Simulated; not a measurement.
**Single-point calculation, with input and output: CrAgSe2**

- system: CrAgSe2 (R3m, 4 atoms in the cell)
- method: DFT, PBE, plane waves, PAW, Ueff = 2 eV on Cr d, spin-polarised

The structure derives from an entry of the Crystallography Open Database. Figures and captions count atoms from 1; the log counts them from 0 in places.

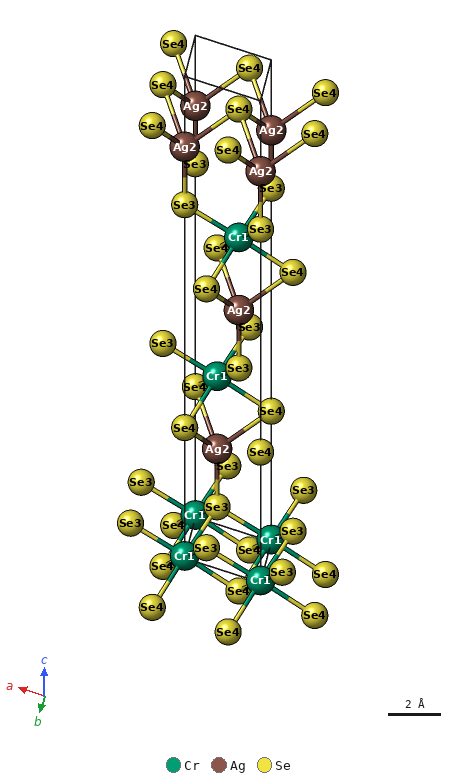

Figure 1. The structure as given in the input (ball-and-stick view of the cell 3 times as large as that of the calculation, set on its symmetry axes, seen at an oblique angle; bonded neighbours outside the cell are drawn too; atoms are numbered from 1 in the order of the input). An atom can appear more than once, as a periodic image. Near neighbours in the periodic cell (some may lie outside the picture): Cr has 6 Se at 2.51 to 2.56 Å; Ag has 4 Se at 2.52 to 2.77 Å; Se has 1 Ag at 2.52 Å and 3 Cr at 2.51 Å; Se has 3 Ag at 2.77 Å and 3 Cr at 2.56 Å.

### Key numbers

```tsv
quantity	value
outcome	converged
space group (tolerance 0.01 Å)	R3m (160)
electrons treated	65
free energy	−21908.2509 eV
Fermi energy	11.258 eV
net moment of the cell	3.00 μB
integrated absolute moment	3.05 μB
pressure	2.27 GPa
largest force (length of the vector)	0.044 eV/Å
hardware	4 threads of Arm Neoverse V1, 24 GiB of memory available, shared host
wall time	22 s (CPU time 87 s)
peak memory	0.71 GiB
```

### Remarks

Settings chosen away from the usual ones: accuracy = "low", hamiltonian.hubbard = {"sites": [{"species": "Cr", "l": "d", "u_eff": 2.0}], "double_counting": "amf"}, scf.n_extra_bands = 8. These settings are looser than, or depart from, a standard set-up, so the numbers are not reference values for this system. The input asks for low accuracy.

### The input
```yaml
crystal:
  lattice:
    - [1.851144805404, 1.068758951709, 6.999312717715]
    - [-1.851144805404, 1.068758951709, 6.999312717715]
    - [-1.744824151052e-34, -2.137517903418, 6.999312717715]
  atoms:
    - { symbol: Cr, position: [-0.004598792034433, -0.004598792034433, -0.004598792034433], spin: 3.0 }
    - { symbol: Ag, position: [0.1461645760316, 0.1461645760316, 0.1461645760316] }
    - { symbol: Se, position: [0.2663612476353, 0.2663612476353, 0.2663612476353] }
    - { symbol: Se, position: [0.7290729683675, 0.7290729683675, 0.7290729683675] }
basis:
  ecutwfc: 420
  ecutrho_ratio: 4
kpoints:
  mp_grid: { grid: [8, 8, 8] }
hamiltonian:
  xc: pbe
  hubbard: { sites: [{ species: Cr, l: d, u_eff: 2.0 }], double_counting: amf }
scf:
  occupations: { method: gaussian, width: 0.05 }
  n_extra_bands: 8
output:
  forces: true
  stress: true
magnetization:
  spin_polarized: true
accuracy: low
```

Launched with:
```bash
dft run input.yaml --threads 4 --pin off --max-ram 8192MiB --backend cpu --events-out ev --progress --plain --runs-dir out
```

### Log
```
basis.fft_grid_basis auto: the FFT boxes are laid along the combinations [[1, 0, -1], [0, 1, -1], [0, 0, 1]] of the cell's own vectors, 3.702, 3.702 and 7.318 Å long. The dense box has 25×25×50 points. Along the cell's own vectors, as sized, it would have 50×50×50, 4.00 times as many. Of the 6 symmetry operations that the crystal satisfies within crystal.symmetry.tolerance (time reversal apart; of a slab, those that keep its plane) the dense box along the cell's own vectors carries 6, and the one as laid loses 4 of those. basis.fft_grid_basis: typed keeps the cell's own vectors: state it where this run's energies or levels are differenced outside the engine with another run's, or held beside a run that keeps those vectors.
Cr: projections on atomic orbitals take those of the free atom [Ne] 3s2 3p6 3d5 4s1, of charge +0.00 (hamiltonian.pseudopotentials.projection_atoms); the dataset's partial waves leave at most 7.0e-7 of an orbital's norm unspanned inside its sphere
Ag: projections on atomic orbitals take those of the free atom [Ar 3d10] 4s2 4p6 4d10 5s1, of charge +0.00 (hamiltonian.pseudopotentials.projection_atoms); the dataset's partial waves leave at most 1.2e-5 of an orbital's norm unspanned inside its sphere
Se: projections on atomic orbitals take those of the free atom [Ar] 3d10 4s2 4p4, of charge +0.00 (hamiltonian.pseudopotentials.projection_atoms); the dataset's partial waves leave at most 2.3e-6 of an orbital's norm unspanned inside its sphere
scf.n_extra_bands = 8 over 33 filled bands (N_el = 65.0): the run solves 41 bands
Engine: dft, aarch64-unknown-linux-gnu
Pseudopotentials: kind: paw
Pseudopotential: Cr, paw, valence charge 14, recommended cutoff 420 eV (normal), Cr.paw
Pseudopotential: Ag, paw, valence charge 19, recommended cutoff 420 eV (normal), Ag.paw
Pseudopotential: Se, paw, valence charge 16, recommended cutoff 420 eV (normal), Se.paw
Functional definition: PBE
  parameter kappa = 0.804
  parameter beta = 0.06672455060314922
  exchange = pbe_x(kappa = kappa, mu = beta*pi^2/3)
  correlation = pbe_c(beta = beta)
Crystal: 4 atoms, lattice volume = 83.086 Å³
Basis set: ecut = 420 eV, 1637 PW (Γ), FFT grids on a1−a3, a2−a3, a3, exchange–correlation on 50×50×100 points (8 copies of the dense FFT grid, shifted against one another)
Bands: 41, of which v1, the nominal top of the filled ones, is band 33 counted from 1 (32 counted from 0)
Symmetry: 6 space group operations
Space group: R3m (ITA 160), of the structure as read, at distance tolerance 4.4e-5 Å
Magnetic group: BNS 160.65 (UNI 1295), of the structure as read, at distance tolerance 4.4e-5 Å
k-points: 65 of 512 (time reversal used)
Non-local potential: Cr, projectors of the file, l = 0: 3, l = 1: 2, l = 2: 3, l = 3: 1
Non-local potential: Ag, projectors of the file, l = 0: 3, l = 1: 2, l = 2: 2, l = 3: 1
Non-local potential: Se, projectors of the file, l = 0: 2, l = 1: 2, l = 2: 3, l = 3: 1
PAW form: soft (Blöchl's): semilocal exchange-correlation on the pseudo side does not see the compensation charge
PAW one-centre angular grid: Cr, 590 points (default); XC on 64 Gauss nodes
PAW one-centre angular grid: Ag, 590 points (default); XC on 64 Gauss nodes
PAW one-centre angular grid: Se, 590 points (default); XC on 64 Gauss nodes
Initial density: superposition of atomic densities (chi_scale 0.1, normalization cell, long waves kept (reshape's long-wave potential 0.11 eV rms))
Starting moments: Σ|m| = 3 μB on 1 of 4 sites
Initial wavefunctions: pseudopotential atomic-orbital guess
Functional: x = pbe(κ = 0.804, μ = 0.2195149727645171), c = pbe(β = 0.06672455060314922)
SCF iter   1: F=—  HF=-21908.741538 eV  |F-HF|=—  |Δ(HF+E_count)|=         —  Δρ=5.03e-2 (↑4.27e-2 ↓5.03e-2)  dr2=1.57e1  dr2_m=1.38e-1  M=2.852 μB ∫|m|=3.163 μB  β_m=1.00  ethr=3.10e-3  ⟨swp⟩=5.5  Hψ=17955  notcnv=0  defer=11
preconditioner: auto → Kerker (q_TF=auto, 2.619 Å⁻¹)  [metal: Δε(μ)=0.017 eV  Ē_g=8.399 eV  σ=0.050 eV  W_gap=0.19  n_scr=28 (ndim 8)  ℏωp=21.9 eV  f_vac=0.049  D(μ)=1.50/eV (n_scr^D=4)]
spin=Collinear: Kerker preconditioning applied to the charge; magnetization (m = ρ↑ − ρ↓) channel mixes plain (no charge-response kernel on spin).
SCF iter   2: F=—  HF=-21908.321013 eV  |F-HF|=—  |Δ(HF+E_count)|=   4.21e-1  Δρ=2.42e-2 (↑2.42e-2 ↓1.89e-2)  dr2=1.83e0  dr2_m=4.16e-2  M=3.000 μB ∫|m|=3.285 μB  β_m=1.00  ethr=3.10e-3  ⟨swp⟩=2.9  Hψ=10490  notcnv=0  defer=363
preconditioner: auto → Resta (q_TF=auto, 2.619 Å⁻¹)  ε∞=7.2  [insulator: Δε(μ)=0.589 eV  Ē_g=8.845 eV  σ=0.050 eV  W_gap=1.00  n_scr=28 (ndim 8)  ℏωp=21.9 eV  f_vac=0.045  D(μ)=0.00/eV (n_scr^D=0)  ε∞_Penn≈7.2]
spin=Collinear: Resta preconditioning applied to the charge; magnetization (m = ρ↑ − ρ↓) channel mixes plain (no charge-response kernel on spin).
SCF iter   3: F=—  HF=-21908.233106 eV  |F-HF|=—  |Δ(HF+E_count)|=   8.79e-2  Δρ=1.22e-2 (↑1.21e-2 ↓1.22e-2)  dr2=9.29e-1  dr2_m=3.39e-3  M=3.000 μB ∫|m|=3.325 μB  β_m=1.00  ethr=2.82e-3  ⟨swp⟩=2.0  Hψ=6573  notcnv=0  defer=370
SCF iter   4: F=—  HF=-21908.136409 eV  |F-HF|=—  |Δ(HF+E_count)|=   9.67e-2  Δρ=8.17e-3 (↑8.17e-3 ↓3.94e-3)  dr2=1.40e-1  dr2_m=4.70e-3  M=3.000 μB ∫|m|=3.325 μB  β_m=1.00  ethr=1.43e-3  ⟨swp⟩=2.4  Hψ=8278  notcnv=0  defer=374
SCF iter   5: F=—  HF=-21908.163517 eV  |F-HF|=—  |Δ(HF+E_count)|=   2.71e-2  Δρ=6.33e-3 (↑6.33e-3 ↓1.84e-3)  dr2=7.67e-2  dr2_m=4.89e-3  M=3.000 μB ∫|m|=3.255 μB  β_m=0.30  ethr=2.15e-4  ⟨swp⟩=2.3  Hψ=9217  notcnv=0  defer=358
SCF iter   6: F=—  HF=-21908.193847 eV  |F-HF|=—  |Δ(HF+E_count)|=   3.03e-2  Δρ=4.26e-3 (↑4.26e-3 ↓1.08e-3)  dr2=2.30e-2  dr2_m=4.31e-3  M=3.000 μB ∫|m|=3.223 μB  β_m=0.30  ethr=1.18e-4  ⟨swp⟩=1.6  Hψ=5429  notcnv=0  defer=358
SCF iter   7: F=—  HF=-21908.213590 eV  |F-HF|=—  |Δ(HF+E_count)|=   1.97e-2  Δρ=2.66e-3 (↑1.61e-3 ↓2.66e-3)  dr2=1.71e-3  dr2_m=3.36e-3  M=3.000 μB ∫|m|=3.196 μB  β_m=0.30  ethr=3.53e-5  ⟨swp⟩=2.0  Hψ=6540  notcnv=0  defer=358
SCF iter   8: F=—  HF=-21908.226272 eV  |F-HF|=—  |Δ(HF+E_count)|=   1.27e-2  Δρ=2.27e-3 (↑2.27e-3 ↓2.25e-3)  dr2=2.27e-4  dr2_m=3.82e-3  M=3.000 μB ∫|m|=3.170 μB  β_m=0.30  ethr=2.63e-6  ⟨swp⟩=1.4  Hψ=5649  notcnv=0  defer=358
SCF iter   9: F=—  HF=-21908.234596 eV  |F-HF|=—  |Δ(HF+E_count)|=   8.32e-3  Δρ=2.38e-3 (↑1.75e-3 ↓2.38e-3)  dr2=6.41e-4  dr2_m=3.22e-3  M=3.000 μB ∫|m|=3.151 μB  β_m=0.30  ethr=3.49e-7  ⟨swp⟩=2.0  Hψ=9398  notcnv=0  defer=358
SCF iter  10: F=—  HF=-21908.239801 eV  |F-HF|=—  |Δ(HF+E_count)|=   5.20e-3  Δρ=2.46e-3 (↑2.46e-3 ↓1.70e-3)  dr2=6.72e-4  dr2_m=3.28e-3  M=3.000 μB ∫|m|=3.133 μB  β_m=0.30  ethr=3.49e-7  ⟨swp⟩=2.0  Hψ=9190  notcnv=0  defer=358
SCF iter  11: F=—  HF=-21908.243289 eV  |F-HF|=—  |Δ(HF+E_count)|=   3.49e-3  Δρ=2.04e-3 (↑2.04e-3 ↓1.69e-3)  dr2=1.52e-4  dr2_m=2.65e-3  M=3.000 μB ∫|m|=3.119 μB  β_m=0.30  ethr=3.49e-7  ⟨swp⟩=2.0  Hψ=6470  notcnv=0  defer=358
SCF iter  12: F=—  HF=-21908.245646 eV  |F-HF|=—  |Δ(HF+E_count)|=   2.36e-3  Δρ=1.81e-3 (↑1.81e-3 ↓1.55e-3)  dr2=8.84e-5  dr2_m=2.14e-3  M=3.000 μB ∫|m|=3.108 μB  β_m=0.30  ethr=2.34e-7  ⟨swp⟩=2.0  Hψ=6391  notcnv=0  defer=358
SCF iter  13: F=—  HF=-21908.247229 eV  |F-HF|=—  |Δ(HF+E_count)|=   1.58e-3  Δρ=1.58e-3 (↑1.58e-3 ↓1.40e-3)  dr2=4.01e-5  dr2_m=1.69e-3  M=3.000 μB ∫|m|=3.099 μB  β_m=0.30  ethr=1.36e-7  ⟨swp⟩=2.0  Hψ=7422  notcnv=0  defer=358
SCF iter  14: F=—  HF=-21908.248324 eV  |F-HF|=—  |Δ(HF+E_count)|=   1.10e-3  Δρ=1.34e-3 (↑1.34e-3 ↓1.27e-3)  dr2=6.32e-6  dr2_m=1.30e-3  M=3.000 μB ∫|m|=3.091 μB  β_m=0.30  ethr=6.17e-8  ⟨swp⟩=2.0  Hψ=9073  notcnv=0  defer=358
SCF iter  15: F=—  HF=-21908.249088 eV  |F-HF|=—  |Δ(HF+E_count)|=   7.64e-4  Δρ=1.15e-3 (↑1.15e-3 ↓1.13e-3)  dr2=4.20e-7  dr2_m=9.94e-4  M=3.000 μB ∫|m|=3.085 μB  β_m=0.30  ethr=9.72e-9  ⟨swp⟩=2.1  Hψ=9098  notcnv=0  defer=358
Mixer restart at iter 15: flushing history
spin-set hold released at iteration 15 (site moments' squared step at or under half its running peak, from the soft ceiling on): the magnetisation degrees of freedom join the quasi-Newton model from the next iteration; the mixer history was flushed
SCF iter  16: F=—  HF=-21908.249625 eV  |F-HF|=—  |Δ(HF+E_count)|=   5.37e-4  Δρ=1.02e-3 (↑1.02e-3 ↓9.72e-4)  dr2=3.20e-6  dr2_m=7.58e-4  M=3.000 μB ∫|m|=3.080 μB  β_m=0.36  ethr=6.47e-10  ⟨swp⟩=3.0  Hψ=10784  notcnv=0  defer=358
SCF iter  17: F=—  HF=-21908.250725 eV  |F-HF|=—  |Δ(HF+E_count)|=   1.10e-3  Δρ=5.25e-4 (↑3.52e-4 ↓5.25e-4)  dr2=3.52e-5  dr2_m=1.46e-4  M=3.000 μB ∫|m|=3.065 μB  β_m=0.52  ethr=6.47e-10  ⟨swp⟩=3.8  Hψ=13641  notcnv=0  defer=358
SCF iter  18: F=—  HF=-21908.250938 eV  |F-HF|=—  |Δ(HF+E_count)|=   2.13e-4  Δρ=7.93e-5 (↑7.93e-5 ↓2.79e-5)  dr2=4.19e-6  dr2_m=1.87e-6  M=3.000 μB ∫|m|=3.054 μB  β_m=0.65  ethr=6.47e-10  ⟨swp⟩=3.4  Hψ=11557  notcnv=0  defer=358
SCF iter  19: F=—  HF=-21908.250943 eV  |F-HF|=—  |Δ(HF+E_count)|=   5.27e-6  Δρ=1.95e-5 (↑1.01e-5 ↓1.95e-5)  dr2=7.83e-7  dr2_m=6.64e-8  M=3.000 μB ∫|m|=3.054 μB  β_m=0.83  ethr=6.47e-10  ⟨swp⟩=2.0  Hψ=9123  notcnv=0  defer=358
SCF iter  20: F=—  HF=-21908.250944 eV  |F-HF|=—  |Δ(HF+E_count)|=   1.27e-6  Δρ=7.82e-6 (↑7.82e-6 ↓7.28e-6)  dr2=2.07e-7  dr2_m=6.67e-9  M=3.000 μB ∫|m|=3.054 μB  β_m=0.76  ethr=6.47e-10  ⟨swp⟩=2.0  Hψ=6608  notcnv=0  defer=358
SCF iter  21: F=-21908.250944 eV  HF=-21908.250944 eV  |F-HF|=1.75e-9  |Δ(HF+E_count)|=   6.65e-8  Δρ=1.09e-6 (↑7.92e-7 ↓1.09e-6)  dr2=1.13e-9  dr2_m=5.18e-10  M=3.000 μB ∫|m|=3.054 μB  ethr=1.54e-10  ⟨swp⟩=3.4  Hψ=14314  notcnv=0
SCF 1 converged in 21 iterations: F = -21908.250944 eV  dr2 = 1.13e-9
  greatest PAW one-centre occupation: 1.000 electrons in one spin orbital (limit 2), on the Ag atom at site 1 (counted from 0), in its partial waves of l = 0
```

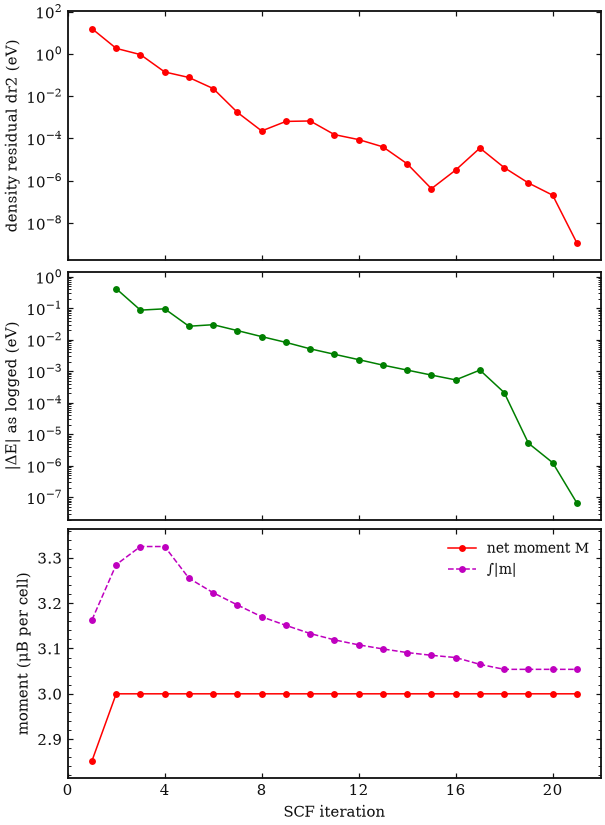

Figure 2. Convergence of the self-consistent field: density residual dr2, size of the energy change and magnetic moment against the SCF iteration. The residual falls unevenly and jumps up by a factor of two or more 3 times on the way down. The net moment goes from 2.9 to 3.0 μB per cell.

```
SCF converged after 21 iterations
Magnetization: 3.0000 μB (34.0000 up, 31.0000 down)
Absolute magnetization: 3.0540 μB (∫|ρ↑−ρ↓|, with the PAW one-centre terms)
Spin contamination: 0.0112 ħ² per cell (⟨S²⟩ above its minimum at these occupations)
Per-site moments (μB) at R_I (Å): [(2.564452913216379, 1.0340778976783824), (0.018929316892843346, 1.041101439076204), (0.0025749859427697357, 1.0340778976783824), (0.024821499022489334, 1.0555925801985284)]
Free energy (F): -21908.250944 eV
Harris-Foulkes:  -21908.250944 eV  (|F-HF|=1.75e-9)
Internal energy: -21908.250944 eV  (E = F + TS)
E sigma→0 (E₀):  -21908.250944 eV
Fermi energy:    11.258188 eV
--- Per-component energies (eV) ---
  E_band       = -1285.892254
  E_kinetic    = 1107.644653
  E_local      = -9244.196778  (includes V_loc(G=0)·N_el)
  E_nonlocal   = -1027.428309
  E_hartree    = 4352.514697
  E_xc         = -531.689947
  E_vxc        = -607.667345  (∫ρ·V_xc dr)
  E_hubbard    = -0.464439  (on-site DFT+U / exact-exchange correction)
  E_vhub       = -0.928908  (the Hubbard potential's part of the band-sum identity)
  E_paw        = -8923.738790  (= ΣΔE_a)
  E_vpaw       = -218.344882  (= ΣTr[D̂ρ^β])
  E_aug_tail   = -0.000541  (compensation charges beyond the density's cutoff)
  E_ewald      = -7640.891491
  E_smearing   = -0.000000  (= −TS)
  E_closure    = -0.000000  (closes the sum)
  Σ components = -21908.250944   (vs F -21908.250944, Δ=0.00e0)
DFT+U double counting: amf (around mean field; hamiltonian.hubbard.double_counting)
--- Forces (eV/Å), atoms counted from 1 ---
  atom   1  Cr     0.00000000     0.00000000     0.00882064
  atom   2  Ag     0.00000000     0.00000000     0.02222444
  atom   3  Se    -0.00000000     0.00000000    -0.04351729
  atom   4  Se     0.00000000     0.00000000     0.01245440
  max |Σ_I F_I| component: 1.78e-5 eV/Å
--- Stress (GPa, compression-positive) ---
        2.202427       0.000000      -0.000000
        0.000000       2.202427       0.000000
       -0.000000       0.000000       2.413996
  P = ⅓ Tr σ = 2.2730 GPa (22.730 kbar)
Occupation matrices written to [file]
```
